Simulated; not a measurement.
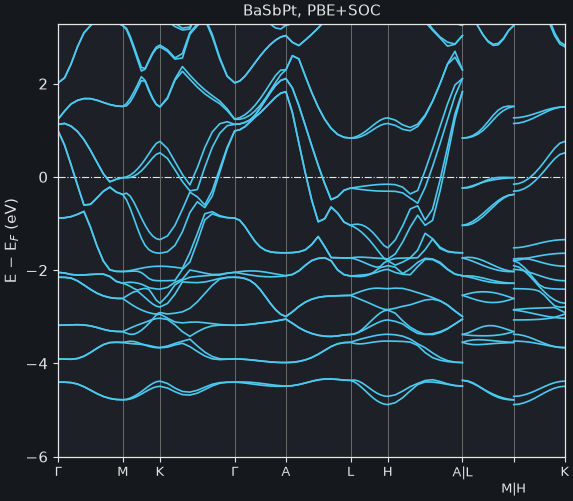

Band structure. Energies are counted from the Fermi level.

> Which Bravais lattice do the labels of the path belong to?

A hexagonal (primitive) lattice: the path Γ–M–K–Γ–A–L–H–A|L–M|H–K runs through the special points of its Brillouin zone.

Calculation on BaSbPt, space group P-6m2 (No. 187), 3 atoms in the cell, BaSbPt type.

DFT PBE, spin-orbit coupling, plane waves, PAW, 6×6×6 k mesh, 420 eV cutoff, Gaussian smearing of 0.05 eV.

> Metal, semiconductor or insulator?

A metal: 4 spinor bands cross the Fermi level along this path (the two partners of a degenerate pair count as two).

> Which levels at A lie nearest to the Fermi level?

At A the nearest levels lie 1.63 eV below and 1.83 eV above the Fermi level.

Timing: a run of the PBE single point with spin-orbit coupling behind this (3 atoms in its input) took 62 s of wall time on 4 threads of Arm Neoverse V2, with a peak memory of 0.99 GiB. The host was shared, and the program was a development build.
